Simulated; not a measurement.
# CrWO4: parallel and opposed starts, part 2 of 2

Does CrWO4 prefer parallel or opposed moments?

Plane-wave spin-polarised DFT; first run at PBEsol with U = 3.5 eV on Cr d; each input names its own settings.

So far, largest site moment (μB): step 2 (start 1: ferro +) 2.49; step 3 (run 2 (antiferro q=(0,1/2,1/2) +−)) 2.46.

## 4. Order 3, typed as antiferro q=(0,1/2,0) +−

Level of this step: PBEsol with U = 3.5 eV on Cr d; plane-wave spin-polarised DFT, collinear, default PAW files, self-consistent single point.

The density is converged from the given moments; the state reached depends on that start.

The shells start from the occupation matrices of the lowest run so far, in the hope that the orders share one orbital state.

The cell is doubled to 12 atoms to hold this order.

This run holds the same structure in another cell (c 5.502 → 2.924 Å, α 32.1 → 90.0°, β 91.7 → 90.0°).

Input file input.yaml:

```yaml
crystal:
  lattice:
    - [3.236317236, -3.3540971171, 0.0]
    - [6.472634472, 6.7081942342, 0.0]
    - [0.0, 0.0, 2.9235175399]
  atoms:
    - { symbol: Cr, position: [0.5, 0.25, 0.5], spin: 3.0 }
    - { symbol: Cr, position: [0.5, 0.75, 0.5], spin: -3.0 }
    - { symbol: W, position: [0.0, 0.0, 0.0] }
    - { symbol: W, position: [0.0, 0.5, 0.0] }
    - { symbol: O, position: [0.79530282, 0.102348585, 0.5] }
    - { symbol: O, position: [0.79530282, 0.602348585, 0.5] }
    - { symbol: O, position: [0.20469717, 0.39765141, 0.5] }
    - { symbol: O, position: [0.20469717, 0.89765141, 0.5] }
    - { symbol: O, position: [0.70493355, 0.352466775, 0.0] }
    - { symbol: O, position: [0.70493355, 0.852466775, 0.0] }
    - { symbol: O, position: [0.29506645, 0.147533225, 0.0] }
    - { symbol: O, position: [0.29506645, 0.647533225, 0.0] }
magnetization:
  spin_polarized: true
kpoints:
  mp_grid: { grid: [6, 3, 10] }
hamiltonian:
  xc: pbesol
  hubbard:
    occupation_matrices:
      a0_more:
        matrix:
          - [0.8148, 0.0, 0.0, -0.2725, 0.0007]
          - [0.0, 0.3382, 0.0013, 0.0, 0.0]
          - [0.0, 0.0013, 0.973, 0.0, 0.0]
          - [-0.2725, 0.0, 0.0, 0.5483, 0.0007]
          - [0.0007, 0.0, 0.0, 0.0007, 0.9697]
      a0_less:
        matrix:
          - [0.1109, 0.0, 0.0, 0.0693, 0.0002]
          - [0.0, 0.2282, 0.0004, 0.0, 0.0]
          - [0.0, 0.0004, 0.0755, 0.0, 0.0]
          - [0.0693, 0.0, 0.0, 0.1863, 0.0007]
          - [0.0002, 0.0, 0.0, 0.0007, 0.0823]
    sites:
      - { site: 0, l: d, u_eff: 3.5, starting_ns: [{ spin: up, occupation_matrix: a0_more }, { spin: down, occupation_matrix: a0_less }] }
      - { site: 1, l: d, u_eff: 3.5, starting_ns: [{ spin: up, occupation_matrix: a0_less }, { spin: down, occupation_matrix: a0_more }] }
    projectors: ortho-atomic
scf:
  occupations: { method: fermi_dirac, width: 0.1 }
  lower_state_search: "off"
checkpoint:
  write: ground.run
  compress: false
  write_wavefunctions: false
  write_every: 100000
```

On the command line:

```
dft run input.yaml --threads 4 --pin off --max-ram 8192MiB --backend cpu --events-out ev --progress --plain --runs-dir out
```

Numbers of over 12 decimals in the logs are rounded to 6 here.

Log:

```text
[...]
Crystal: 12 atoms, lattice volume = 126.938 Å³
Basis set: ecut = 420 eV, 2481 PW (Γ)
Bands: 67, of which v1, the nominal top of the filled ones, is band 52 counted from 1 (51 counted from 0)
Symmetry: 4 space group operations
[...]
k-points: 60 of 180
[...]
Starting moments: Σ|m| = 6 μB on 2 of 12 sites
[...]
Free energy (F): -31698.454582 eV
[...]
Internal energy: -31698.360232 eV  (E = F + TS)
E sigma→0 (E₀):  -31698.407407 eV
Entropy (-TS):   -0.094349 eV (-7.862 meV/atom)
Fermi energy:    12.746779 eV
[...]
--- Specified on-site occupations, and those of the state reported ---
  electrons in the specified blocks: 8.6544 specified, 8.6492 found
[...]
Occupation matrices written to <dir>
[key lines of the parts left out:]
SCF converged after 15 iterations
Magnetization: 0.0000 μB (52.0000 up, 52.0000 down)
```

Run time: 13 s. Hardware: 4 threads of Arm Neoverse V2, shared host; peak memory 0.97 GiB; 50 s of CPU time.

Site moment by atom:

| atom | site moment (μB) |
| --- | --- |
| Cr1 | 2.47 |
| Cr2 | -2.47 |
| W3 | 0.00 |
| W4 | 0.00 |
| O5 | -0.03 |
| O6 | 0.03 |
| O7 | -0.03 |
| O8 | 0.03 |
| O9 | -0.04 |
| O10 | 0.04 |
| O11 | -0.04 |
| O12 | 0.04 |

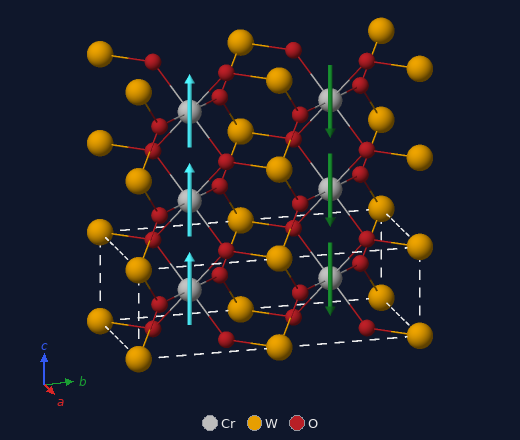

Site moment as arrows, the longest 2.47 μB. Up and down stand for the sign. Arrows give size and sign along the axis of quantisation, drawn up and down the page. The two directions have two colours. 1×1×3 cells are drawn. Some periodic images of atoms are drawn too.

The run ends antiferromagnetic, with moments up to 2.47 μB, 0.995 meV an atom above the first run in free energy.

## 5. Start 4: antiferro q=(0,0,1/2) +−

To compare like with like, the orbital state of the lowest run so far is carried over.

This order needs a doubled cell of 12 atoms.

This run holds the same structure in another cell (b 9.322 → 4.661 Å, c 2.924 → 5.847 Å).

input.yaml, the sections that differ from step 4:

```yaml
crystal:
  lattice:
    - [3.236317236, -3.3540971171, 0.0]
    - [3.236317236, 3.3540971171, 0.0]
    - [0.0, 0.0, 5.8470350798]
  atoms:
    - { symbol: Cr, position: [0.5, 0.5, 0.25], spin: 3.0 }
    - { symbol: Cr, position: [0.5, 0.5, 0.75], spin: -3.0 }
    - { symbol: W, position: [0.0, 0.0, 0.0] }
    - { symbol: W, position: [0.0, 0.0, 0.5] }
    - { symbol: O, position: [0.79530282, 0.20469717, 0.25] }
    - { symbol: O, position: [0.79530282, 0.20469717, 0.75] }
    - { symbol: O, position: [0.20469717, 0.79530282, 0.25] }
    - { symbol: O, position: [0.20469717, 0.79530282, 0.75] }
    - { symbol: O, position: [0.70493355, 0.70493355, 0.0] }
    - { symbol: O, position: [0.70493355, 0.70493355, 0.5] }
    - { symbol: O, position: [0.29506645, 0.29506645, 0.0] }
    - { symbol: O, position: [0.29506645, 0.29506645, 0.5] }
kpoints:
  mp_grid: { grid: [6, 6, 5] }
# magnetization, hamiltonian, scf, checkpoint: as in step 4
```

Log:

```text
[...]
Free energy (F): -31698.491926 eV
[...]
Internal energy: -31698.408460 eV  (E = F + TS)
E sigma→0 (E₀):  -31698.450193 eV
Entropy (-TS):   -0.083466 eV (-6.956 meV/atom)
Fermi energy:    12.736909 eV
[...]
--- Specified on-site occupations, and those of the state reported ---
  electrons in the specified blocks: 8.6544 specified, 8.6536 found
[...]
Occupation matrices written to <dir>
[key lines of the parts left out:]
SCF converged after 15 iterations
Magnetization: 0.0000 μB (52.0000 up, 52.0000 down)
```

Elapsed: 12 s, on 4 threads; peak memory 1 GiB.

The run ends antiferromagnetic, with moments up to 2.46 μB, 2.12 meV an atom below the first run in free energy.

## 6. Run 5 (antiferro q=(1/2,1/2,0) +−)

To compare like with like, the orbital state of the lowest run so far is carried over.

This order needs a doubled cell of 12 atoms.

This run holds the same structure in another cell (a 4.661 → 9.322 Å, b 4.661 → 6.473 Å, c 5.847 → 2.924 Å, γ 92.0 → 46.0°).

Input file input.yaml:

```yaml
crystal:
  lattice:
    - [6.472634472, -6.7081942342, 0.0]
    - [6.472634472, 0.0, 0.0]
    - [0.0, 0.0, 2.9235175399]
  atoms:
    - { symbol: Cr, position: [0.0, 0.5, 0.5], spin: 3.0 }
    - { symbol: Cr, position: [0.5, 0.5, 0.5], spin: -3.0 }
    - { symbol: W, position: [0.0, 0.0, 0.0] }
    - { symbol: W, position: [0.5, 0.0, 0.0] }
    - { symbol: O, position: [0.295302825, 0.20469717, 0.5] }
    - { symbol: O, position: [0.795302825, 0.20469717, 0.5] }
    - { symbol: O, position: [0.704697175, 0.79530282, 0.5] }
    - { symbol: O, position: [0.204697175, 0.79530282, 0.5] }
    - { symbol: O, position: [0.0, 0.70493355, 0.0] }
    - { symbol: O, position: [0.5, 0.70493355, 0.0] }
    - { symbol: O, position: [0.0, 0.29506645, 0.0] }
    - { symbol: O, position: [0.5, 0.29506645, 0.0] }
magnetization:
  spin_polarized: true
kpoints:
  mp_grid: { grid: [3, 6, 10] }
hamiltonian:
  xc: pbesol
  hubbard:
    occupation_matrices:
      a0_more:
        matrix:
          - [0.8134, 0.0, 0.0, -0.2742, 0.0]
          - [0.0, 0.3392, 0.0, 0.0, 0.0]
          - [0.0, 0.0, 0.9728, 0.0, 0.0]
          - [-0.2742, 0.0, 0.0, 0.5463, 0.0]
          - [0.0, 0.0, 0.0, 0.0, 0.97]
      a0_less:
        matrix:
          - [0.1097, 0.0, 0.0, 0.068, 0.0]
          - [0.0, 0.2309, 0.0, 0.0, 0.0]
          - [0.0, 0.0, 0.0763, 0.0, 0.0]
          - [0.068, 0.0, 0.0, 0.1846, 0.0]
          - [0.0, 0.0, 0.0, 0.0, 0.0836]
    sites:
      - { site: 0, l: d, u_eff: 3.5, starting_ns: [{ spin: up, occupation_matrix: a0_more }, { spin: down, occupation_matrix: a0_less }] }
      - { site: 1, l: d, u_eff: 3.5, starting_ns: [{ spin: up, occupation_matrix: a0_less }, { spin: down, occupation_matrix: a0_more }] }
    projectors: ortho-atomic
scf:
  occupations: { method: fermi_dirac, width: 0.1 }
  lower_state_search: "off"
checkpoint:
  write: ground.run
  compress: false
  write_wavefunctions: false
  write_every: 100000
```

Log:

```text
[...]
Crystal: 12 atoms, lattice volume = 126.938 Å³
Basis set: ecut = 420 eV, 2483 PW (Γ)
Bands: 67, of which v1, the nominal top of the filled ones, is band 52 counted from 1 (51 counted from 0)
Symmetry: 8 space group operations
[...]
k-points: 48 of 180
[...]
Starting moments: Σ|m| = 6 μB on 2 of 12 sites
[...]
Free energy (F): -31698.479678 eV
[...]
Internal energy: -31698.394940 eV  (E = F + TS)
E sigma→0 (E₀):  -31698.437309 eV
Entropy (-TS):   -0.084738 eV (-7.062 meV/atom)
Fermi energy:    12.651689 eV
[...]
--- Specified on-site occupations, and those of the state reported ---
  electrons in the specified blocks: 8.6536 specified, 8.6524 found
[...]
Occupation matrices written to <dir>
[key lines of the parts left out:]
SCF converged after 15 iterations
Magnetization: 0.0000 μB (52.0000 up, 52.0000 down)
```

It took 11 s on 4 threads; peak memory 0.89 GiB; 43 s of CPU time.

The run ends antiferromagnetic, with moments up to 2.48 μB, 1.10 meV an atom below the first run in free energy.

## 7. Run 6 (antiferro q=(0,1/2,1/2) +−)

The same order again, its shells started from the orbital state of the lowest run.

input.yaml, the sections that differ from step 6:

```yaml
crystal:
  lattice:
    - [3.236317236, -3.3540971171, 0.0]
    - [6.472634472, 6.7081942342, 0.0]
    - [3.236317236, 3.3540971171, 2.9235175399]
  atoms:
    - { symbol: Cr, position: [0.5, 0.0, 0.5], spin: 3.0 }
    - { symbol: Cr, position: [0.5, 0.5, 0.5], spin: -3.0 }
    - { symbol: W, position: [0.0, 0.0, 0.0] }
    - { symbol: W, position: [0.0, 0.5, 0.0] }
    - { symbol: O, position: [0.79530282, 0.852348585, 0.5] }
    - { symbol: O, position: [0.79530282, 0.352348585, 0.5] }
    - { symbol: O, position: [0.20469717, 0.14765141, 0.5] }
    - { symbol: O, position: [0.20469717, 0.64765141, 0.5] }
    - { symbol: O, position: [0.70493355, 0.352466775, 0.0] }
    - { symbol: O, position: [0.70493355, 0.852466775, 0.0] }
    - { symbol: O, position: [0.29506645, 0.147533225, 0.0] }
    - { symbol: O, position: [0.29506645, 0.647533225, 0.0] }
kpoints:
  mp_grid: { grid: [6, 6, 12] }
# magnetization, hamiltonian, scf, checkpoint: as in step 6
```

Log:

```text
[...]
Crystal: 12 atoms, lattice volume = 126.938 Å³
Basis set: ecut = 420 eV, 2489 PW (Γ)
Bands: 67, of which v1, the nominal top of the filled ones, is band 52 counted from 1 (51 counted from 0)
Symmetry: 4 space group operations
[...]
k-points: 134 of 432
[...]
Starting moments: Σ|m| = 6 μB on 2 of 12 sites
[...]
Free energy (F): -31698.485610 eV
[...]
Internal energy: -31698.403877 eV  (E = F + TS)
E sigma→0 (E₀):  -31698.444743 eV
Entropy (-TS):   -0.081733 eV (-6.811 meV/atom)
Fermi energy:    12.688189 eV
[...]
--- Specified on-site occupations, and those of the state reported ---
  electrons in the specified blocks: 8.6536 specified, 8.6543 found
[...]
Occupation matrices written to <dir>
[key lines of the parts left out:]
SCF converged after 15 iterations
Magnetization: 0.0000 μB (52.0000 up, 52.0000 down)
```

It took 24 s on 4 threads; peak memory 1.7 GiB; 96 s of CPU time.

The run ends antiferromagnetic, with moments up to 2.46 μB, 1.59 meV an atom below the first run in free energy.

It ends on the same state as the earlier run of this order.

## 8. Run 7 (ferro +)

An open shell under U can end in several orbital states, so this order is run again from the occupation matrices of the lowest run so far.

Input file input.yaml:

```yaml
crystal:
  lattice:
    - [3.236317236, -3.3540971171, 0.0]
    - [3.236317236, 3.3540971171, 0.0]
    - [0.0, 0.0, 2.9235175399]
  atoms:
    - { symbol: Cr, position: [0.5, 0.5, 0.5], spin: 3.0 }
    - { symbol: W, position: [0.0, 0.0, 0.0] }
    - { symbol: O, position: [0.79530282, 0.20469717, 0.5] }
    - { symbol: O, position: [0.20469717, 0.79530282, 0.5] }
    - { symbol: O, position: [0.70493355, 0.70493355, 0.0] }
    - { symbol: O, position: [0.29506645, 0.29506645, 0.0] }
magnetization:
  spin_polarized: true
kpoints:
  mp_grid: { grid: [6, 6, 10] }
hamiltonian:
  xc: pbesol
  hubbard:
    occupation_matrices:
      a0_more:
        matrix:
          - [0.8134, 0.0, 0.0, -0.2742, 0.0]
          - [0.0, 0.3392, 0.0, 0.0, 0.0]
          - [0.0, 0.0, 0.9728, 0.0, 0.0]
          - [-0.2742, 0.0, 0.0, 0.5463, 0.0]
          - [0.0, 0.0, 0.0, 0.0, 0.97]
      a0_less:
        matrix:
          - [0.1097, 0.0, 0.0, 0.068, 0.0]
          - [0.0, 0.2309, 0.0, 0.0, 0.0]
          - [0.0, 0.0, 0.0763, 0.0, 0.0]
          - [0.068, 0.0, 0.0, 0.1846, 0.0]
          - [0.0, 0.0, 0.0, 0.0, 0.0836]
    sites:
      - { site: 0, l: d, u_eff: 3.5, starting_ns: [{ spin: up, occupation_matrix: a0_more }, { spin: down, occupation_matrix: a0_less }] }
    projectors: ortho-atomic
scf:
  occupations: { method: fermi_dirac, width: 0.1 }
  lower_state_search: "off"
checkpoint:
  write: ground.run
  compress: false
  write_wavefunctions: false
  write_every: 100000
```

Log:

```text
[...]
Crystal: 6 atoms, lattice volume = 63.469 Å³
Basis set: ecut = 420 eV, 1241 PW (Γ)
Bands: 34, of which v1, the nominal top of the filled ones, is band 26 counted from 1 (25 counted from 0)
Symmetry: 8 space group operations
[...]
k-points: 78 of 360
[...]
Starting moments: Σ|m| = 3 μB on 1 of 6 sites
[...]
Free energy (F): -15849.233260 eV
[...]
Internal energy: -15849.195646 eV  (E = F + TS)
E sigma→0 (E₀):  -15849.214453 eV
Entropy (-TS):   -0.037613 eV (-6.269 meV/atom)
Fermi energy:    12.670248 eV
[...]
--- Specified on-site occupations, and those of the state reported ---
  electrons in the specified blocks: 4.3268 specified, 4.3247 found
[...]
Occupation matrices written to <dir>
[key lines of the parts left out:]
SCF converged after 15 iterations
Magnetization: 3.2381 μB (27.6190 up, 24.3810 down)
```

It took 5.8 s on 4 threads; peak memory 0.54 GiB; 22 s of CPU time.

The run ends ferromagnetic, with moments up to 2.49 μB.

It ends on the same state as the earlier run of this order.

## 9. Run 8 (antiferro q=(0,1/2,0) +−)

The same order again, its shells started from the orbital state of the lowest run.

Input file input.yaml:

```yaml
crystal:
  lattice:
    - [3.236317236, -3.3540971171, 0.0]
    - [6.472634472, 6.7081942342, 0.0]
    - [0.0, 0.0, 2.9235175399]
  atoms:
    - { symbol: Cr, position: [0.5, 0.25, 0.5], spin: 3.0 }
    - { symbol: Cr, position: [0.5, 0.75, 0.5], spin: -3.0 }
    - { symbol: W, position: [0.0, 0.0, 0.0] }
    - { symbol: W, position: [0.0, 0.5, 0.0] }
    - { symbol: O, position: [0.79530282, 0.102348585, 0.5] }
    - { symbol: O, position: [0.79530282, 0.602348585, 0.5] }
    - { symbol: O, position: [0.20469717, 0.39765141, 0.5] }
    - { symbol: O, position: [0.20469717, 0.89765141, 0.5] }
    - { symbol: O, position: [0.70493355, 0.352466775, 0.0] }
    - { symbol: O, position: [0.70493355, 0.852466775, 0.0] }
    - { symbol: O, position: [0.29506645, 0.147533225, 0.0] }
    - { symbol: O, position: [0.29506645, 0.647533225, 0.0] }
magnetization:
  spin_polarized: true
kpoints:
  mp_grid: { grid: [6, 3, 10] }
hamiltonian:
  xc: pbesol
  hubbard:
    occupation_matrices:
      a0_more:
        matrix:
          - [0.8134, 0.0, 0.0, -0.2742, 0.0]
          - [0.0, 0.3392, 0.0, 0.0, 0.0]
          - [0.0, 0.0, 0.9728, 0.0, 0.0]
          - [-0.2742, 0.0, 0.0, 0.5463, 0.0]
          - [0.0, 0.0, 0.0, 0.0, 0.97]
      a0_less:
        matrix:
          - [0.1097, 0.0, 0.0, 0.068, 0.0]
          - [0.0, 0.2309, 0.0, 0.0, 0.0]
          - [0.0, 0.0, 0.0763, 0.0, 0.0]
          - [0.068, 0.0, 0.0, 0.1846, 0.0]
          - [0.0, 0.0, 0.0, 0.0, 0.0836]
    sites:
      - { site: 0, l: d, u_eff: 3.5, starting_ns: [{ spin: up, occupation_matrix: a0_more }, { spin: down, occupation_matrix: a0_less }] }
      - { site: 1, l: d, u_eff: 3.5, starting_ns: [{ spin: up, occupation_matrix: a0_less }, { spin: down, occupation_matrix: a0_more }] }
    projectors: ortho-atomic
scf:
  occupations: { method: fermi_dirac, width: 0.1 }
  lower_state_search: "off"
checkpoint:
  write: ground.run
  compress: false
  write_wavefunctions: false
  write_every: 100000
```

Log:

```text
[...]
Crystal: 12 atoms, lattice volume = 126.938 Å³
Basis set: ecut = 420 eV, 2481 PW (Γ)
Bands: 67, of which v1, the nominal top of the filled ones, is band 52 counted from 1 (51 counted from 0)
Symmetry: 4 space group operations
[...]
k-points: 60 of 180
[...]
Starting moments: Σ|m| = 6 μB on 2 of 12 sites
[...]
Free energy (F): -31698.454582 eV
[...]
Internal energy: -31698.360232 eV  (E = F + TS)
E sigma→0 (E₀):  -31698.407407 eV
Entropy (-TS):   -0.094349 eV (-7.862 meV/atom)
Fermi energy:    12.746780 eV
[...]
--- Specified on-site occupations, and those of the state reported ---
  electrons in the specified blocks: 8.6536 specified, 8.6492 found
[...]
Occupation matrices written to <dir>
[key lines of the parts left out:]
SCF converged after 15 iterations
Magnetization: 0.0000 μB (52.0000 up, 52.0000 down)
```

It took 13 s on 4 threads; peak memory 0.98 GiB.

The run ends antiferromagnetic, with moments up to 2.47 μB, 0.995 meV an atom above the first run in free energy.

It ends on the same state as the earlier run of this order.

## 10. Energies of the orders

Lowest of the starts tried; no proof of the ground state. Ranking, by row:

| typed order | final state | order kept | energy over the lowest (meV an atom) | energy (meV a magnetic atom) | largest moment (μB) | net moment (μB a cell) | atoms |
| --- | --- | --- | --- | --- | --- | --- | --- |
| antiferro q=(0,0,1/2) +- | antiferromagnetic | yes | 0 | 0 | 2.462 | 0 | 12 |
| antiferro q=(0,1/2,1/2) +- | antiferromagnetic | yes | 0.526 | 3.158 | 2.465 | 0 | 12 |
| antiferro q=(1/2,1/2,0) +- | antiferromagnetic | yes | 1.021 | 6.124 | 2.484 | 0 | 12 |
| ferro + | ferromagnetic | yes | 2.117 | 12.7 | 2.493 | 3.238 | 6 |
| antiferro q=(0,1/2,0) +- | antiferromagnetic | yes | 3.112 | 18.67 | 2.466 | 0 | 12 |

## 11. Against a Heisenberg model

Couplings from a run on the lowest state (constrained moments), the nearest shells, then any above a tenth of the largest J:

| pair | distance (Å) | mean J (meV) | range within the shell (meV) |
| --- | --- | --- | --- |
| Cr–Cr | 2.92 | -1.98 | 0 |
| Cr–Cr | 4.66 | -0.118 | 0 |
| Cr–Cr | 5.50 | -0.281 | 0 |
| Cr–Cr | 5.85 | 1.07 | 0 |
| Cr–Cr | 6.47 | 1.82 | 0 |
| Cr–Cr | 6.71 | 0.198 | 0 |
| Cr–Cr | 7.10 | 1.41 | 0 |
| Cr–Cr | 7.32 | -0.184 | 0 |
| Cr–Cr | 8.77 | -0.563 | 0 |

With E = −Σ J e·e over ordered pairs, summed pair by pair out to 11.69 Å, the orders cost (meV a magnetic atom):

| typed order | self-consistent | from the couplings |
| --- | --- | --- |
| antiferro q=(0,0,1/2) +- | 0.0 | 0.0 |
| antiferro q=(0,1/2,1/2) +- | 3.2 | 2.6 |
| antiferro q=(1/2,1/2,0) +- | 6.1 | -0.4 |
| ferro + | 12.7 | 5.4 |
| antiferro q=(0,1/2,0) +- | 18.7 | 22.0 |

## 12. Summary of results

```json
{
 "lowest state found": "antiferromagnetic (typed antiferro q=(0,0,1/2) +−)",
 "largest site moment in that state": "2.46 μB",
 "net moment a cell in that state": "0 μB",
 "next state": "antiferromagnetic, 3.16 meV a magnetic atom higher"
}
```

In words: Of the runs that finished, the antiferromagnetic state from the start «antiferro q=(0,0,1/2) +−» lies lowest, with moments up to 2.46 μB, 3.2 meV a magnetic atom below the next, another antiferromagnetic state. The moments on Cr change by no more than 2 % between the orders, so they keep their size. A coupling run on the lowest state with moments reads a negative rotation (-3.5 meV a cell at q = (0.17, 0.17, 0.00) of its cell, a point of a coarse mesh), so another order, collinear or not, may lie lower; for orders in the ranking the self-consistent energies outweigh this reading. The couplings rank the orders otherwise than the self-consistent runs; why was not tested.

**Limits.** The k meshes of the cells are not all equivalent, which blurs small differences. Only free energies at a smearing of 0.1 eV are compared; with states at the Fermi level the differences shift at zero width. Only 5 distinct collinear end states were compared; further patterns, canted and longer-period orders are not in the ranking. The cell is a computed entry of a database, at its computed volume; whether it is the phase that this substance takes at low temperature was not checked, so the results belong to this structure alone. The program's own search for lower states was off in the run that this rests on. This state has no gap, for one spin at least. Whether the real crystal is a metal was not checked: correlation or a distortion that this level or cell lacks can open a gap in such compounds, and a U can create order in a metal.

[Logs and program files are shortened in this print: banners, set-up blocks, solver, clock and traceback lines can be left out without a mark of their own.]

[Logs are printed without paths, hosts, clocks, repeated set-up lines and the standing remarks that a program may print on its own settings, such as how far it seeks lower states.]

[Hosts, paths, dates, database ids (printed as entryN), source tags and the programs' standing remarks are cut or masked in the printed files.]

[Where a cell is said to come from a database of computed structures, the database is the Materials Project.]
